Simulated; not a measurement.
# V_Zr in BaZrO3 (I4/mcm), charge −1, part 2 of 2

Aim: the structure, spin and electronic states of V_Zr in BaZrO3 (I4/mcm) with charge −1. The model is a cell of 40 host atoms with 1 Zr taken out.

Plane-wave PAW DFT, PBEsol; relaxation and single points of a defect supercell at fixed charge in a uniform background.

So far: The starting structure; Relaxation, PBEsol.

## (2) Relaxation, PBEsol (continued)

Level of this step: plane-wave PAW DFT, PBEsol; relaxation of all atoms of a defect supercell at fixed charge in a uniform background.

Relaxation path:

| step | energy less that of the first step (eV) | largest force component (eV/Å) |
| --- | --- | --- |
| 1 | 0.0000 | 1.6672 |
| 2 | -1.2626 | 0.6508 |
| 3 | -1.4440 | 0.1956 |
| 4 | -1.4597 | 0.1325 |
| 5 | -1.4489 | 0.1173 |
| 6 | -1.4647 | 0.1017 |
| 7 | -1.4673 | 0.0134 |
| 8 | -1.4673 | 0.0134 |
| 9 | -1.4676 | 0.0170 |

Relaxation step 5 was tried and not accepted.

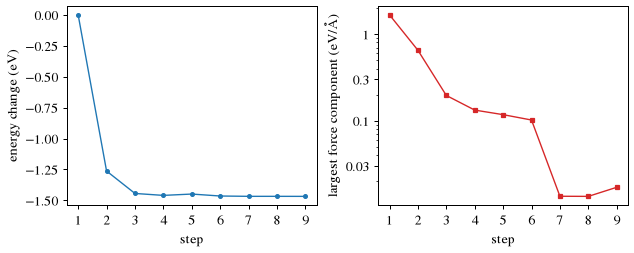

Energy and largest force along the relaxation.

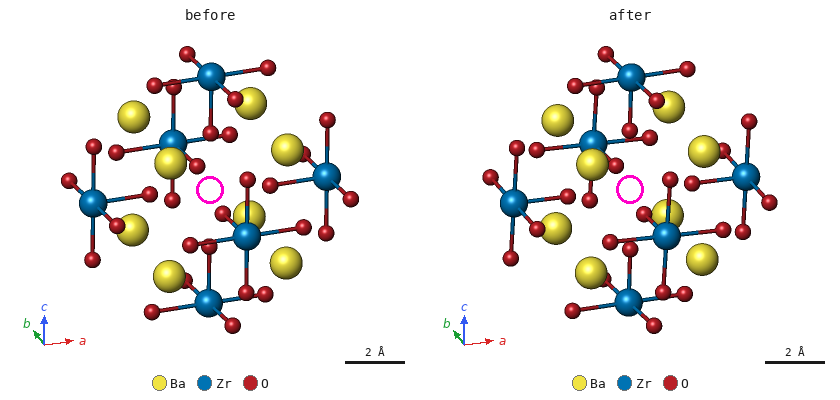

Before and after: the atoms that start within 5 Å of the centre. O20, which moves most, is ringed if it is among them. A ring with no atom in it marks the empty centre.

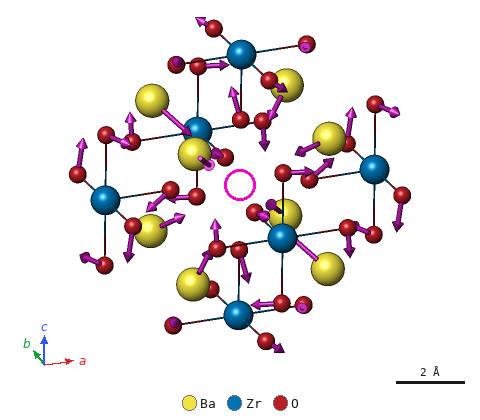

Displacements in the relaxation from the typed sites near the centre, exaggerated, the mean shift taken out; the longest in the cell stands for 0.18 Å. A ring marks the centre wherever it is empty.

The atoms that moved most (Å, from the sites as typed, ahead of the random displacement, the mean shift of all atoms taken out):

| atom | dx | dy | dz | length |
| --- | --- | --- | --- | --- |
| O20 | 0.174 | -0.026 | 0.003 | 0.176 |
| O16 | -0.173 | 0.026 | -0.003 | 0.175 |
| Ba7 | -0.135 | 0.000 | 0.087 | 0.161 |
| Ba2 | 0.135 | 0.000 | -0.087 | 0.161 |
| O29 | 0.051 | 0.045 | -0.133 | 0.150 |
| O26 | -0.051 | -0.045 | 0.133 | 0.149 |
| Ba4 | 0.000 | -0.114 | 0.087 | 0.143 |
| Ba5 | 0.001 | 0.114 | -0.086 | 0.143 |

The relaxed structure:

```xyz
39
Lattice="5.8972 5.8972 0.0000 -5.8972 5.8972 0.0000 0.0000 0.0000 8.3802" Properties=species:S:1:pos:R:3 pbc="T T T"
Ba    0.0014    3.0572    2.1556
Ba   -2.8121    5.8963    6.1891
Ba    2.8378    5.8988    6.2022
Ba    0.0014    8.7312    2.1729
Ba    0.0025    3.0617    6.1901
Ba   -2.8349    5.8928    2.1608
Ba    2.8145    5.8960    2.1736
Ba    0.0014    8.7364    6.2077
Zr    0.0014   -0.0006   -0.0085
Zr   -2.9467    2.9477    4.1816
Zr    2.9500    2.9480    4.1817
Zr    0.0013    5.8965   -0.0084
Zr    0.0017   -0.0008    4.1817
Zr   -2.9470    2.9478   -0.0085
Zr    2.9498    2.9479   -0.0085
O    -0.1716    0.0251    6.2738
O    -3.0708    3.0045    2.0770
O     2.8619    2.9048    2.0786
O    -0.0410    5.9089    6.3803
O     0.1753   -0.0270    2.0889
O    -2.8243    2.8902    6.2854
O     3.0376    2.9911    6.2838
O     0.0434    5.8841    1.9827
O     1.4122    4.2291    4.1964
O    -1.6583    7.2014    0.0266
O     4.2325    7.1850    0.1239
O     1.3421   10.2007    4.3058
O    -1.3395    1.5919    4.0566
O    -4.2291    4.6083   -0.1421
O     1.6608    4.5915   -0.0449
O    -1.4087    7.5650    4.1655
O    -1.3049    4.2420    0.0255
O    -4.2936    7.2370    4.2773
O     1.6569    7.3252    4.2309
O    -1.2819   10.1259    0.0844
O     1.2845    1.6678   -0.1023
O    -1.6533    4.4676    4.1316
O     4.2967    4.5559    4.0848
O     1.3070    7.5511   -0.0434
```

The largest force component ends at 0.0170 eV/Å, within the tolerance of 0.02 eV/Å. The energy fell by 1.47 eV, counted from the randomly displaced start.

Neighbours of the ideal centre at the end:

| atom | distance (Å) |
| --- | --- |
| O31 | 2.183 |
| O24 | 2.186 |
| O37 | 2.186 |
| O34 | 2.188 |
| O19 | 2.191 |
| O23 | 2.208 |
| Ba2 | 3.450 |
| Ba7 | 3.462 |
| Ba5 | 3.470 |
| Ba4 | 3.479 |
| Ba3 | 3.479 |
| Ba8 | 3.483 |
| Ba6 | 3.486 |
| Ba1 | 3.494 |

## (3) Levels and charges at this geometry

This run also reports how far each state near the gap is spread, and the spin density at the nuclei.

Input file qm1_M3.point/input.yaml:

```yaml
crystal:
  checkpoint: "../qm1_M3.relax.run"
  host: checkpoint
total_charge: -1
basis:
  ecutwfc: 420
  xc_grid: 2
hamiltonian:
  xc: pbesol
kpoints:
  mp_grid: { grid: [1, 1, 1], shift: [0.25, 0.25, 0.25] }
magnetization:
  spin_polarized: true
  initial_magnetization: 3
  spin_locking: { lock_magnetization: hard }
scf:
  occupations: { method: fermi_dirac, width: 0.01 }
  max_iter: 100
output:
  forces: true
  eigenvalues: true
  charged_corrections:
    epsilon: [4.93, 4.93, 4.98]
    static_epsilon: [57.05, 57.05, 52.85]
    defect_position: [0.5, 0.5, 0.5]
  eigenstates: { localisation: true }
  populations: true
  efg: {}
checkpoint:
  read: "../qm1_M3.relax.run"
  write: "../qm1_M3.point.run"
  compress: false
  write_wavefunctions: false
  write_every: 100000
```

Run with:

```console
$ dft run input.yaml --threads 4 --pin off --max-ram 6594MiB --backend cpu --events-out ev --progress --plain --runs-dir out
```

Numbers of over 12 decimals in the logs are rounded to 6 here.

What it wrote:

```text
[...]
crystal.checkpoint: the structure is that of <dir>, a `relax` run, at its step 9: its result, under pbesol at a charge of -1 e; 39 atoms read, 0 with a starting moment; crystal.structure_sha256 for this input is
Zr, Ba: output.efg is read without spin–orbit coupling, which moves field gradients at and beside such atoms by some per cent and up to a factor of two; PAW files take it under magnetization.noncollinear and magnetization.spin_orbit
[...]
Crystal: 39 atoms, lattice volume = 582.874 Å³
Basis set: ecut = 420 eV, 11397 PW (Γ), exchange–correlation on 120×120×120 points (8 copies of the dense FFT grid, shifted against one another)
Bands: 195, of which v1, the nominal top of the filled ones, is band 155 counted from 1 (154 counted from 0)
Symmetry: 1 space group operations
[...]
k-points: 1
[...]
Stability of the state it starts from, as read at its close in the collinear treatment: not read negative (Ritz values of 1 − χ₀K, real part plus size of imaginary part, from 0.94 to 1.0, by its mixing steps under no symmetry); [...]
Starting moments: Σ|m| = 3 μB on 39 of 39 sites; this step starts from the density that it was given
[...]
iter 1 solved again at ethr=1.18e-6 eV; its pass at ethr=3.10e-3 eV (dr2=3.64e-3 eV) is discarded
[...]
SCF iter  10: F=-89309.973905 eV  HF=-89309.973905 eV  |F-HF|=2.42e-9  |Δ(HF+E_count)|=   6.46e-9  Δρ=1.09e-6 (↑8.27e-7 ↓1.09e-6)  dr2=1.36e-8  dr2_m=2.37e-9  M=3.000 μB ∫|m|=3.372 μB  ethr=1.72e-11  ⟨swp⟩=3.0  Hψ=848  notcnv=0
SCF 1 converged in 10 iterations: F = -89309.973905 eV  dr2 = 1.36e-8
[...]
SCF converged after 10 iterations
[...]
Magnetization: 3.0000 μB (156.0000 up, 153.0000 down)
Absolute magnetization: 3.3724 μB (∫|ρ↑−ρ↓|, with the PAW one-centre terms)
[...]
Per-site moments (μB) at R_I (Å): [(-0.00223878, 1.131816), (-0.0018698, 1.138499), (-0.00179755, 1.115687), [... 36 left out ...]
Free energy (F): -89309.973905 eV
[...]
Internal energy: -89309.967183 eV  (E = F + TS)
E sigma→0 (E₀):  -89309.970544 eV
Entropy (-TS):   -0.006721 eV (-0.172 meV/atom)
Fermi energy:    8.919917 (↑ 10.943063, ↓ 8.919913) eV
[...]
--- Forces (eV/Å), atoms counted from 1 ---
  atom   1  Ba    -0.00280426     0.00948215    -0.00480540
  atom   2  Ba     0.00454967     0.00299563    -0.00058046
  [... 1 atom left out ...]
  atom   4  Ba    -0.00952121    -0.00752554    -0.00110829
  atom   5  Ba     0.00493677     0.00964255     0.00287096
  [... 1 atom left out ...]
  atom   7  Ba    -0.00105698    -0.00111535     0.00389240
  [... 11 atoms left out ...]
  atom  19  O     -0.00399788     0.00359616    -0.00192958
  [... 3 atoms left out ...]
  atom  23  O      0.00513998    -0.00519584     0.00291651
  atom  24  O      0.01820495    -0.01169404     0.00035264
  [... 6 atoms left out ...]
  atom  31  O     -0.01916868     0.00883408     0.00302325
  [... 2 atoms left out ...]
  atom  34  O     -0.00510260     0.01106621    -0.00640827
  [... 2 atoms left out ...]
  atom  37  O      0.00144253    -0.01452950     0.00676227
  [... 2 atoms left out ...]
  max |Σ_I F_I| component: 1.29e-5 eV/Å
--- PAW observables at the nuclei: V_zz in 10²¹ V/m², potentials from the cell's mean, atoms counted from 1 ---
  [... 2 lines on atoms farther from the defect left out ...]
  atom   2  Ba V_zz =    +4.196915   η = 0.9715   by run symmetry: allowed
            electrostatic potential = -9626.404813 V   contact ρ = 2062633.957939 e/Å³   contact ρ_s (e/Å³): all electrons -0.263195, valence -0.264353
  [... 2 lines on atoms farther from the defect left out ...]
  atom   4  Ba V_zz =    -4.349425   η = 0.8076   by run symmetry: allowed
[...]
atom   5  Ba V_zz =    -4.355654   η = 0.8075   by run symmetry: allowed
[...]
atom   7  Ba V_zz =    +4.171478   η = 0.9799   by run symmetry: allowed
[...]
atom  19  O  V_zz =    +6.867834   η = 0.0855   by run symmetry: allowed
[...]
atom  23  O  V_zz =    +6.836882   η = 0.0857   by run symmetry: allowed
[...]
atom  24  O  V_zz =    +6.281555   η = 0.3203   by run symmetry: allowed
[...]
atom  31  O  V_zz =    +6.284990   η = 0.3210   by run symmetry: allowed
[...]
atom  34  O  V_zz =    +6.330326   η = 0.1837   by run symmetry: allowed
[...]
atom  37  O  V_zz =    +6.311933   η = 0.1833   by run symmetry: allowed
[...]
F Makov-Payne    = n/a  (the rows are of the electrons' constant alone; dft place-levels tells what screens the charge)
[...]
--- Band table (eV) ---
[...]
--- Löwdin populations: 39 sites ---
  site symbol       q [e]    m [muB]
     0     Ba      8.2160    -0.0027
     1     Ba      8.2190    -0.0021
  [... 1 atom left out ...]
     3     Ba      8.2194    -0.0025
     4     Ba      8.2194    -0.0025
  [... 1 atom left out ...]
     6     Ba      8.2190    -0.0021
  [... 11 atoms left out ...]
    18      O      6.7894     0.4017
  [... 3 atoms left out ...]
    22      O      6.7895     0.4008
    23      O      6.7838     0.4274
  [... 6 atoms left out ...]
    30      O      6.7836     0.4276
  [... 2 atoms left out ...]
    33      O      6.7832     0.4209
  [... 2 atoms left out ...]
    36      O      6.7835     0.4204
  [... 2 atoms left out ...]
  spilling = 0.010142 (of n_electrons = 309.000000)
```

The job ended after 19 s (4 threads of Intel Xeon Platinum 8488C (Sapphire Rapids), shared host; peak memory 1.6 GiB; 70 s of CPU time).

From eigenstates.tsv, first k-point; energies on the run's zero. The participation number counts the atoms that a state is spread over, of 39; bands count from 0.

| spin | band | energy (eV) | occupation | participation | largest share on | share |
| --- | --- | --- | --- | --- | --- | --- |
| down | 147 | 8.741 | 1.00 | 20.8 | O37 | 0.09 |
| down | 148 | 8.760 | 1.00 | 19.5 | O31 | 0.09 |
| down | 149 | 8.812 | 1.00 | 18.5 | O19 | 0.09 |
| down | 150 | 8.830 | 1.00 | 20.8 | O19 | 0.07 |
| down | 151 | 8.884 | 0.97 | 23.0 | O20 | 0.07 |
| down | 152 | 8.893 | 0.94 | 20.5 | O20 | 0.08 |
| down | 153 | 8.943 | 0.09 | 18.6 | O31 | 0.10 |
| down | 154 | 9.444 | 0.00 | 5.3 | O24 | 0.23 |
| down | 155 | 9.479 | 0.00 | 5.0 | O19 | 0.30 |
| down | 156 | 13.065 | 0.00 | 12.8 | Zr13 | 0.14 |
| down | 157 | 13.079 | 0.00 | 12.2 | Zr13 | 0.14 |
| up | 150 | 8.590 | 1.00 | 16.9 | O34 | 0.10 |
| up | 151 | 8.625 | 1.00 | 18.8 | O24 | 0.08 |
| up | 152 | 8.658 | 1.00 | 16.0 | O19 | 0.09 |
| up | 153 | 8.775 | 1.00 | 11.5 | O29 | 0.12 |
| up | 154 | 8.795 | 1.00 | 14.6 | O20 | 0.12 |
| up | 155 | 8.822 | 1.00 | 12.8 | O20 | 0.13 |
| up | 156 | 13.066 | 0.00 | 13.2 | Zr13 | 0.14 |
| up | 157 | 13.081 | 0.00 | 12.5 | Zr13 | 0.14 |
| up | 158 | 13.126 | 0.00 | 10.9 | Zr12 | 0.15 |
| up | 159 | 13.559 | 0.00 | 12.7 | Zr15 | 0.19 |
| up | 160 | 13.576 | 0.00 | 9.7 | Zr14 | 0.25 |

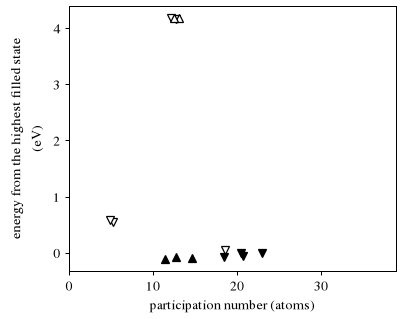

States next to the filling edge at the first k-point: energy against spread. Filled marks are occupied, open marks empty; triangles up and down are the spins.

Löwdin populations of the atoms near the centre, and their excess over far atoms of the same element, which can also hold differences between inequivalent host sites (the log counts sites from 0):

| atom | distance from the centre (Å) | electrons | excess |
| --- | --- | --- | --- |
| O31 | 2.18 | 6.784 | -0.070 |
| O24 | 2.19 | 6.784 | -0.070 |
| O37 | 2.19 | 6.784 | -0.070 |
| O34 | 2.19 | 6.783 | -0.070 |
| O19 | 2.19 | 6.789 | -0.064 |
| O23 | 2.21 | 6.790 | -0.064 |
| Ba2 | 3.45 | 8.219 | - |
| Ba7 | 3.46 | 8.219 | - |

The largest moments in the atoms' spheres: O31 0.37, O24 0.37, O34 0.37, O37 0.37, O19 0.35, O23 0.35 μB.

Isotropic hyperfine couplings from the contact spin densities (Fermi contact term with core polarisation, no dipolar part), the largest:

| atom | isotope | distance from the centre (Å) | contact spin density (e/Å³) | A (MHz) |
| --- | --- | --- | --- | --- |
| Zr11 | 91Zr | 4.17 | -0.359 | 7.4 |
| Ba4 | 137Ba | 3.48 | -0.269 | -6.6 |
| Ba5 | 137Ba | 3.47 | -0.269 | -6.6 |
| Ba2 | 137Ba | 3.45 | -0.263 | -6.5 |
| Ba7 | 137Ba | 3.46 | -0.263 | -6.5 |
| Ba3 | 137Ba | 3.48 | -0.259 | -6.4 |
| Ba6 | 137Ba | 3.49 | -0.259 | -6.4 |
| Ba1 | 137Ba | 3.49 | -0.258 | -6.4 |
| Ba8 | 137Ba | 3.48 | -0.258 | -6.4 |
| Zr12 | 91Zr | 4.18 | -0.294 | 6.1 |

## (4) Another attempt

The same state is set up once more, with less care.

Input file qm1_M3.try0/input.yaml:

```yaml
crystal:
  lattice:
    - [5.89717404, 5.89717404, 0.0]
    - [-5.89717404, 5.89717404, 0.0]
    - [0.0, 0.0, 8.38024831]
  atoms:
    - { symbol: Ba, position: [0.25933068, 0.25909388, 0.25722213], spin: 2.0 }
    - { symbol: Ba, position: [0.26149668, 0.73835353, 0.73853775] }
    - { symbol: Ba, position: [0.74074559, 0.25953096, 0.74009945] }
    - { symbol: Ba, position: [0.7404039, 0.74017219, 0.25928931] }
    - { symbol: Ba, position: [0.25980329, 0.25938167, 0.73865085] }
[... 1 atom line left out ...]
    - { symbol: Ba, position: [0.73853747, 0.26126833, 0.25937614] }
    - { symbol: Ba, position: [0.74085194, 0.74060707, 0.74075771] }
[... 10 atom lines left out ...]
    - { symbol: O, position: [0.49752415, 0.50446868, 0.76135089] }
[... 3 atom lines left out ...]
    - { symbol: O, position: [0.50256549, 0.49521396, 0.23658747] }
    - { symbol: O, position: [0.47830559, 0.23883007, 0.50074465] }
[... 6 atom lines left out ...]
    - { symbol: O, position: [0.52196704, 0.76084531, 0.49706503] }
[... 2 atom lines left out ...]
    - { symbol: O, position: [0.76155977, 0.48059366, 0.50486058] }
[... 2 atom lines left out ...]
    - { symbol: O, position: [0.23861252, 0.51896288, 0.4930171] }
[... 1 atom line left out ...]
    - { symbol: O, position: [0.75104818, 0.52941954, -0.00518339] }
  host:
    repeats: [1, 1, 1]
    atoms:
      - { symbol: Ba, position: [0.25, 0.25, 0.25] }
      - { symbol: Ba, position: [0.25, 0.75, 0.75] }
      # ... 38 more atoms of the perfect host
total_charge: -1
basis:
  ecutwfc: 420
  xc_grid: 2
hamiltonian:
  xc: pbesol
kpoints:
  mp_grid: { grid: [1, 1, 1], shift: [0.25, 0.25, 0.25] }
scf:
  occupations: { method: fixed }
  max_iter: 75
output:
  forces: true
  eigenvalues: true
  charged_corrections:
    epsilon: [4.93, 4.93, 4.98]
    static_epsilon: [57.05, 57.05, 52.85]
    defect_position: [0.5, 0.5, 0.5]
```

What it wrote:

```text
Error: inconsistent input (magnetization.spin_polarized): false but per-atom `spin:`, `per_species`, `initial_magnetization`, `magnetic_field`, or `spin_locking` is set
```

Wall time 0.03 s (4 threads); peak memory 0.043 GiB.

The program refused the input before any cycle.

The program's message: “Error: inconsistent input (magnetization.spin_polarized): false but per-atom `spin:`, `per_species`, `initial_magnetization`, `magnetic_field`, or `spin_locking` is set”

The fault put into the input: a moment without spin polarisation.

What was changed: magnetization = null and crystal.atoms[0].spin = 2.0.

## (5) Outcome

```json
{"charge": "−1", "total moment": "3.00 μB, locked in the input", "energy gained in the first finished relaxation of this state as set up": "1.47 eV, from the randomly displaced start", "largest displacement from the ideal sites": "0.18 Å", "atoms nearest to the centre": "O 2.18, O 2.19, O 2.19, O 2.19, O 2.19, O 2.21 Å", "states at the filling edge": "filled in part", "largest moment in an atom's sphere": "0.37 μB on O31; 5 others come within a tenth of that"}
```

**Reading.** At charge −1 the cell relaxes by 1.47 eV from its start (a figure that depends in part on that start) in its first finished relaxation; after the last one (PBEsol) atoms stand up to 0.18 Å from the ideal sites. The energy fell by 1.468 eV from the randomly displaced start; against the sites as typed, O20 ends farthest off, by 0.18 Å, once the mean shift is taken out. Under PBEsol at one point at (¼, ¼, ¼), some levels at the filling edge are filled in part, under a smearing of 0.01 eV. Under PBEsol the spin or a carrier reads as spread out; as far as it is, those hyperfine couplings shrink as the cell grows and aren't those of a centre alone. What this leaves open: one k-point off the zone centre stands for the whole zone; the images are only 8.3 Å apart; the static dielectric constant is over ten times the electronic one, which points to a soft mode and may be far too large; PBEsol makes the gap too small and tends to spread out bound carriers; spin–orbit coupling, which can matter with heavy atoms, is left out.

[Logs are printed without paths, hosts, clocks, repeated set-up lines and the standing remarks that a program may print on its own settings, such as how far it seeks lower states.]

[Hosts, paths, dates, database ids (printed as entryN), source tags and the programs' standing remarks are cut or masked in the printed files.]

[A defect's name tells the site on which it was built; relaxed atoms can leave that site.]

[For some hosts the program warned that the k-mesh of the response run may be too coarse for force constants and the static dielectric constant; such warnings are not shown here.]
